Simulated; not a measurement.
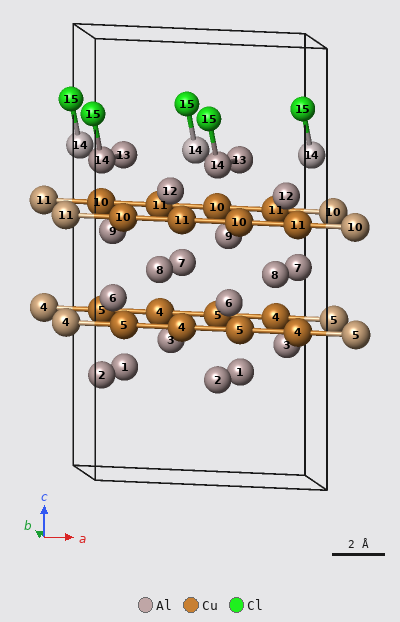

Figure 1. The input geometry (ball-and-stick view of the 2 × 1 repeat of the cell, with the vacuum cut short, seen slightly off an axis; neighbours outside the cell are drawn fainter; atoms are numbered from 1 in the order of the input). An atom can appear more than once, as a periodic image.

## Run report: Al10Cu4Cl, single-point calculation

System: Al10Cu4Cl (slab, 15 atoms in the cell).
Method: DFT, PBE, dispersion d3bj, plane waves, norm-conserving potentials, no spin polarisation.

The structure derives from an entry of the Crystallography Open Database. Figures and captions count atoms from 1; the log counts them from 0 in places.

**Input**
```yaml
crystal:
  lattice:
    - [4.8103827296, 0.0, 0.0]
    - [-2.4051913648, 4.217481682, 0.0]
    - [0.0, 0.0, 27.4349633639]
  atoms:
    - { symbol: Al, position: [0.4082048452, 0.8164096903, 0.3098236323] }
    - { symbol: Al, position: [0.0917951549, 0.1835903097, 0.3098236323] }
    - { symbol: Al, position: [0.75, 0.5, 0.3584641956] }
    - { symbol: Cu, position: [0.75, 0.0, 0.3866868966] }
    - { symbol: Cu, position: [0.25, 0.0, 0.3866868966] }
    - { symbol: Al, position: [0.25, 0.5, 0.4149095976] }
    - { symbol: Al, position: [0.9050170409, 0.8100340818, 0.4636336132] }
    - { symbol: Al, position: [0.5894484467, 0.1788968934, 0.4647790341] }
    - { symbol: Al, position: [0.2438938435, 0.4877876869, 0.5117450994] }
    - { symbol: Cu, position: [0.2406047769, -0.013613744, 0.5413407855] }
    - { symbol: Cu, position: [0.7457814791, -0.013613744, 0.5413407855] }
    - { symbol: Al, position: [0.7403472922, 0.4806945845, 0.5722430108] }
    - { symbol: Al, position: [0.3954867982, 0.7909735963, 0.6151245788] }
    - { symbol: Al, position: [0.0927620732, 0.1855241464, 0.6184829455] }
    - { symbol: Cl, position: [0.9694786337, 0.9389572674, 0.6890843928] }
kpoints:
  mp_grid: { grid: [7, 7, 1] }
hamiltonian:
  xc: pbe
  dispersion: d3bj
  pseudopotentials: { kind: nc, accuracy: standard }
scf:
  occupations: { method: gaussian, width: 0.1 }
output:
  forces: true
  eigenvalues: true
efield:
  axis: 3
  dipole_correction: true
  ramp_width: 0.04
```

Command:
```bash
dft run input.yaml --threads 2 --pin off --max-ram 5120MiB --backend cpu --events-out ev --progress --plain --runs-dir out
```

**Log**
```
Engine: dft, x86_64-unknown-linux-gnu
Pseudopotentials: kind: nc
Pseudopotential: Al, nc, valence charge 3, recommended cutoff 544.227725 eV (normal), Al.nc.paw (PseudoDojo's, or run here from an input of PseudoDojo's; its table is named by hamiltonian.pseudopotentials.accuracy)
Pseudopotential: Cu, nc, valence charge 19, recommended cutoff 1251.723767 eV (normal), Cu.nc.paw (PseudoDojo's, or run here from an input of PseudoDojo's; its table is named by hamiltonian.pseudopotentials.accuracy)
Pseudopotential: Cl, nc, valence charge 7, recommended cutoff 789.130201 eV (normal), Cl.nc.paw (PseudoDojo's, or run here from an input of PseudoDojo's; its table is named by hamiltonian.pseudopotentials.accuracy)
Functional definition: PBE
  parameter kappa = 0.804
  parameter beta = 0.06672455060314922
  exchange = pbe_x(kappa = kappa, mu = beta*pi^2/3)
  correlation = pbe_c(beta = beta)
Crystal: 15 atoms, lattice volume = 556.592 Å³
Basis set: ecut = 1251.723767 eV, 55819 PW (Γ), exchange–correlation on 120×120×640 points (8 copies of the dense FFT grid, shifted against one another)
Bands: 72, of which v1, the nominal top of the filled ones, is band 57 counted from 1 (56 counted from 0)
Symmetry: 2 space group operations
Space group: Cm (ITA 8), of the structure as read, at distance tolerance 8.2e-5 Å
k-points: 16 of 49 (time reversal used)
Non-local potential: Al, projectors of the file, l = 0: 2, l = 1: 2, l = 2: 2
Non-local potential: Cu, projectors of the file, l = 0: 2, l = 1: 2, l = 2: 2
Non-local potential: Cl, projectors of the file, l = 0: 2, l = 1: 2, l = 2: 2
Initial density: superposition of atomic densities (neutral atoms: chi_scale 0, normalization atom)
Initial wavefunctions: pseudopotential atomic-orbital guess
Functional: x = pbe(κ = 0.804, μ = 0.2195149727645171), c = pbe(β = 0.06672455060314922)
SCF iter   1: F=—  HF=-21730.309956 eV  |F-HF|=—  |Δ(HF+E_count)|=         —  Δρ=1.19e-1  dr2=6.80e1  ethr=3.10e-3  p=-0.000 e·Å  D=-2.80e-9 V/Å  ΔV_dip=0.00 eV  dr2_dipole=3.78e-2  V_vac-E_F(+/−)=5.68/5.68 eV  ⟨swp⟩=10.1  Hψ=6246  notcnv=0  defer=14
efield: sawtooth ramp at fractional position 0.9795 (placed from the atoms, in the widest stretch of the axis that holds none; the zero of the levels goes with the place), width 0.0400; the density the first Hamiltonian is built on has a dipole p = -0.000 e·Å; the dipole correction subtracts the counter field D = -2.80e-9 V/Å, which shifts the + side's vacuum level by +0.00 eV against the − side's; the planar-averaged density in the ramp window peaks in size at 9.3e-9 e/Å³
preconditioner: auto → LDOS  [metal: Δε(μ)=0.018 eV  Ē_g=6.599 eV  σ=0.100 eV  W_gap=0.10  n_scr=96 (ndim 8)  ℏωp=14.2 eV  f_vac=0.514  D(μ)=5.56/eV (n_scr^D=10)  β→1.0]
SCF iter   2: F=—  HF=-21721.987517 eV  |F-HF|=—  |Δ(HF+E_count)|=    8.32e0  Δρ=3.26e-2  dr2=5.64e0  ethr=3.10e-3  p=-0.033 e·Å  D=-1.06e-2 V/Å  ΔV_dip=0.29 eV  dr2_dipole=1.26e-2  V_vac-E_F(+/−)=4.46/4.17 eV  ⟨swp⟩=3.3  Hψ=2940  notcnv=0  defer=131
SCF iter   3: F=—  HF=-21721.297534 eV  |F-HF|=—  |Δ(HF+E_count)|=   6.90e-1  Δρ=7.47e-3  dr2=4.05e-1  ethr=3.10e-3  p=-0.069 e·Å  D=-2.24e-2 V/Å  ΔV_dip=0.61 eV  dr2_dipole=6.94e-4  V_vac-E_F(+/−)=5.24/4.63 eV  ⟨swp⟩=2.7  Hψ=1980  notcnv=0  defer=135
SCF iter   4: F=—  HF=-21721.250637 eV  |F-HF|=—  |Δ(HF+E_count)|=   4.69e-2  Δρ=1.57e-3  dr2=1.47e-2  ethr=3.59e-4  p=-0.079 e·Å  D=-2.57e-2 V/Å  ΔV_dip=0.70 eV  dr2_dipole=1.38e-4  V_vac-E_F(+/−)=5.17/4.46 eV  ⟨swp⟩=2.1  Hψ=1618  notcnv=0  defer=135
SCF iter   5: F=—  HF=-21721.249565 eV  |F-HF|=—  |Δ(HF+E_count)|=   1.07e-3  Δρ=7.41e-4  dr2=2.35e-3  ethr=1.30e-5  p=-0.083 e·Å  D=-2.70e-2 V/Å  ΔV_dip=0.74 eV  dr2_dipole=7.69e-5  V_vac-E_F(+/−)=5.15/4.41 eV  ⟨swp⟩=2.8  Hψ=2297  notcnv=0  defer=135
SCF iter   6: F=—  HF=-21721.249267 eV  |F-HF|=—  |Δ(HF+E_count)|=   2.98e-4  Δρ=1.83e-4  dr2=2.00e-4  ethr=2.08e-6  p=-0.084 e·Å  D=-2.72e-2 V/Å  ΔV_dip=0.75 eV  dr2_dipole=1.45e-5  V_vac-E_F(+/−)=5.14/4.40 eV  ⟨swp⟩=2.4  Hψ=1717  notcnv=0  defer=135
SCF iter   7: F=—  HF=-21721.249238 eV  |F-HF|=—  |Δ(HF+E_count)|=   2.92e-5  Δρ=2.13e-5  dr2=4.94e-6  ethr=1.77e-7  p=-0.084 e·Å  D=-2.72e-2 V/Å  ΔV_dip=0.75 eV  dr2_dipole=9.84e-7  V_vac-E_F(+/−)=5.14/4.40 eV  ⟨swp⟩=2.5  Hψ=1662  notcnv=0  defer=135
SCF iter   8: F=—  HF=-21721.248332 eV  |F-HF|=—  |Δ(HF+E_count)|=   9.06e-4  Δρ=7.38e-6  dr2=3.70e-7  ethr=4.37e-9  p=-0.084 e·Å  D=-2.72e-2 V/Å  ΔV_dip=0.75 eV  dr2_dipole=1.29e-8  V_vac-E_F(+/−)=5.14/4.40 eV  ⟨swp⟩=2.6  Hψ=1936  notcnv=0  defer=135
SCF iter   9: F=-21721.248332 eV  HF=-21721.248332 eV  |F-HF|=1.37e-8  |Δ(HF+E_count)|=   1.40e-9  Δρ=1.63e-6  dr2=2.35e-8  ethr=8.85e-11  p=-0.084 e·Å  D=-2.72e-2 V/Å  ΔV_dip=0.75 eV  dr2_dipole=1.00e-9  V_vac-E_F(+/−)=5.14/4.40 eV  ⟨swp⟩=20.2  Hψ=7595  notcnv=0
SCF 1 converged in 9 iterations: F = -21721.248332 eV  dr2 = 2.35e-8
SCF converged after 9 iterations
Free energy (F): -21721.248332 eV
Harris-Foulkes:  -21721.248332 eV  (|F-HF|=1.37e-8)
Internal energy: -21721.222328 eV  (E = F + TS)
E sigma→0 (E₀):  -21721.235330 eV
Entropy (-TS):   -0.026004 eV (-1.734 meV/atom)
Fermi energy:    1.369920 eV
Dipole field:    D = -0.027216 V/Å  (p = -0.083713 e·Å, saw-weighted, corrected)
Work function:   Φ+ = 5.1427 eV   Φ− = 4.3961 eV
Levels:          The Fermi level and band energies are counted from a zero that moves with the ramp; work functions are not
--- Per-component energies (eV) ---
  E_band       = -2843.767604
  E_kinetic    = 9831.595329
  E_local      = -136044.785869  (includes V_loc(G=0)·N_el)
  E_nonlocal   = -3460.170088
  E_hartree    = 64926.594630
  E_xc         = -2951.361293
  E_vxc        = -3021.765395  (∫ρ·V_xc dr)
  E_efield     = 0.001139  (sawtooth field / dipole correction)
  E_vefield    = -1.814021  (∫n·V_field dr)
  E_ewald      = 45981.603936
  E_disp       = -4.700113  (pairwise vdW)
  E_smearing   = -0.026004  (= −TS)
  E_closure    = 0.000000  (closes the sum)
  Σ components = -21721.248332   (vs F -21721.248332, Δ=0.00e0)
--- Forces (eV/Å), atoms counted from 1 ---
  atom   1  Al     0.00000000     0.26239747    -0.19360259
  atom   2  Al    -0.00000000    -0.21774440    -0.20286051
  atom   3  Al     0.00000000    -0.01297414    -0.16090137
  atom   4  Cu     0.02166991    -0.01205952     0.32287608
  atom   5  Cu    -0.02166991    -0.01205952     0.32287608
  atom   6  Al    -0.00000000    -0.00882603    -0.04150206
  atom   7  Al     0.00000000     0.00583387    -0.00359967
  atom   8  Al    -0.00000000    -0.00287295    -0.00502561
  atom   9  Al    -0.00000000     0.00841075     0.00149175
  atom  10  Cu     0.02111139     0.00576911     0.00397848
  atom  11  Cu    -0.02111139     0.00576911     0.00397848
  atom  12  Al    -0.00000000    -0.00296042    -0.00559790
  atom  13  Al    -0.00000000    -0.00420418    -0.02061117
  atom  14  Al     0.00000000    -0.03017024    -0.00214108
  atom  15  Cl     0.00000000     0.01568113    -0.01939497
  max |Σ_I F_I| component: 3.60e-5 eV/Å
--- Band table (eV; the first three rows and the last of 16) ---
  k-point 0: bands = ["-112.6541", "-112.6431", "-112.5745", "-112.5636", "-70.0869", "-70.0745", "-70.0670", "-70.0602", "-70.0545", "-70.0114", "-69.9943", "-69.9943", "-69.9779", "-69.9681", "-69.9673", "-69.8893", "-14.4708", "-9.5626", "-8.6803", "-7.0766", "-5.3986", "-4.3766", "-4.2046", "-4.0929", "-4.0505", "-3.9763", "-3.9438", "-3.7742", "-3.3680", "-3.3279", "-3.1432", "-3.1259", "-2.9934", "-2.8900", "-2.7370", "-2.7292", "-2.5229", "-2.4627", "-2.3088", "-2.2461", "-2.0420", "-2.0251", "-1.9648", "-1.9489", "-1.6248", "-1.5384", "-1.4226", "-1.3436", "-0.7834", "-0.7109", "-0.6434", "-0.3910", "-0.1162", "0.2766", "0.3937", "0.6509", "0.8198", "0.9978", "1.1106", "1.7037", "1.9023", "2.2195", "2.4467", "2.7037", "3.2044", "3.4298", "3.4862", "3.8348", "3.9167", "4.3020", "4.4637", "4.8945"]
  k-point 1: bands = ["-112.6541", "-112.6431", "-112.5745", "-112.5636", "-70.0869", "-70.0745", "-70.0670", "-70.0602", "-70.0545", "-70.0114", "-69.9943", "-69.9943", "-69.9779", "-69.9681", "-69.9673", "-69.8893", "-14.4646", "-9.3912", "-8.5101", "-6.9288", "-5.2775", "-4.4744", "-4.2062", "-4.1562", "-4.0978", "-4.0432", "-3.9960", "-3.7905", "-3.5927", "-3.3485", "-3.3323", "-3.2626", "-2.9015", "-2.8759", "-2.7988", "-2.7470", "-2.6906", "-2.6695", "-2.6394", "-2.3677", "-2.2701", "-2.0420", "-2.0254", "-1.9663", "-1.9488", "-1.8926", "-1.8102", "-1.3222", "-1.0970", "-1.0238", "-0.5607", "-0.4416", "-0.0889", "-0.0215", "0.7314", "0.9918", "1.0908", "1.2762", "1.4736", "2.0778", "2.4084", "2.5318", "2.8071", "3.0545", "3.2284", "3.3762", "3.5692", "4.0836", "4.3045", "4.6858", "4.9983", "5.0467"]
  k-point 2: bands = ["-112.6541", "-112.6431", "-112.5745", "-112.5636", "-70.0870", "-70.0745", "-70.0670", "-70.0602", "-70.0545", "-70.0115", "-69.9943", "-69.9943", "-69.9779", "-69.9681", "-69.9673", "-69.8893", "-14.4508", "-8.8811", "-8.0048", "-6.4941", "-5.5598", "-4.9882", "-4.8192", "-4.1790", "-4.0928", "-4.0207", "-3.9610", "-3.8930", "-3.8069", "-3.7696", "-3.6020", "-3.3449", "-3.2573", "-3.0472", "-2.8793", "-2.8571", "-2.7924", "-2.7340", "-2.6901", "-2.6535", "-2.5166", "-2.4295", "-2.3633", "-2.0424", "-2.0284", "-1.9699", "-1.9487", "-1.7605", "-1.5185", "-1.0318", "-0.8755", "-0.4627", "-0.3324", "-0.3025", "0.5329", "0.9103", "1.5455", "1.6501", "2.0876", "2.5487", "2.7969", "3.3908", "3.4326", "3.9094", "3.9614", "4.3639", "4.7052", "4.7261", "4.9293", "5.1455", "5.4296", "5.7747"]
  k-point 15: bands = ["-112.6500", "-112.6471", "-112.5702", "-112.5678", "-70.0742", "-70.0712", "-70.0628", "-70.0590", "-70.0348", "-70.0087", "-70.0016", "-69.9988", "-69.9748", "-69.9722", "-69.9561", "-69.9321", "-14.4381", "-8.3415", "-7.4755", "-6.1258", "-6.0195", "-5.3254", "-5.0934", "-4.6601", "-4.4693", "-4.3028", "-3.8299", "-3.7036", "-3.3936", "-3.3287", "-3.3018", "-3.2293", "-3.1601", "-3.1112", "-3.0379", "-2.9818", "-2.9547", "-2.9250", "-2.9012", "-2.8446", "-2.7744", "-2.7282", "-2.6692", "-2.5260", "-2.4529", "-2.3218", "-2.1753", "-1.8923", "-1.7948", "-1.2288", "-0.7003", "-0.5467", "-0.2176", "0.1410", "0.4764", "1.0458", "1.4450", "1.6166", "2.0719", "2.3810", "2.4763", "3.5190", "3.8748", "3.9808", "4.4534", "4.9190", "5.3452", "5.4748", "5.8158", "6.1723", "6.2451", "6.4142"]
```

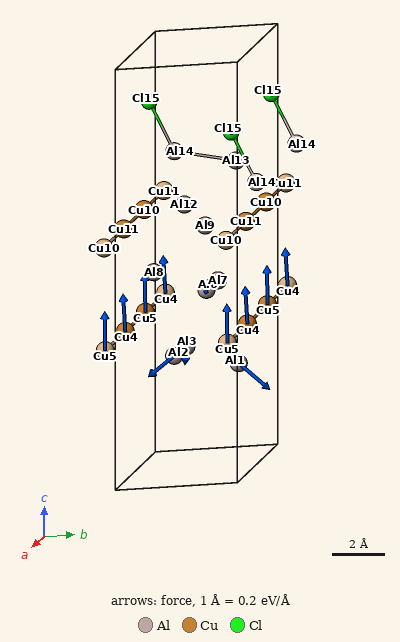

Figure 2. Forces on the atoms as blue arrows (ball-and-stick view of the cell of the calculation, with the vacuum cut short, seen slightly off an axis; neighbours outside the cell are drawn fainter; atoms are numbered from 1 in the order of the input); the smallest are left out. The largest act on Al1 (0.33 eV/Å); Cu4, Cu5 (0.32 eV/Å); Al2 (0.30 eV/Å); Al3 (0.16 eV/Å). The geometry is not a stationary point of this energy.

**Key numbers**

```tsv
quantity	value
outcome	converged
electrons treated	113
free energy	−21721.2483 eV
Fermi energy	1.370 eV
gap on the k-point mesh	none (metallic)
largest force (length of the vector)	0.326 eV/Å
hardware	2 threads of Intel Xeon @ 2.50GHz (Skylake/Cascade Lake), 64 GiB of memory available, shared host
wall time	2.3 min (CPU time 4.5 min)
peak memory	3.8 GiB
```

Settings chosen away from the usual ones: hamiltonian.pseudopotentials set to {"kind": "nc", "accuracy": "standard"}; basis.ecutwfc removed. The run has no spin polarisation, so a magnetic state may lie lower.
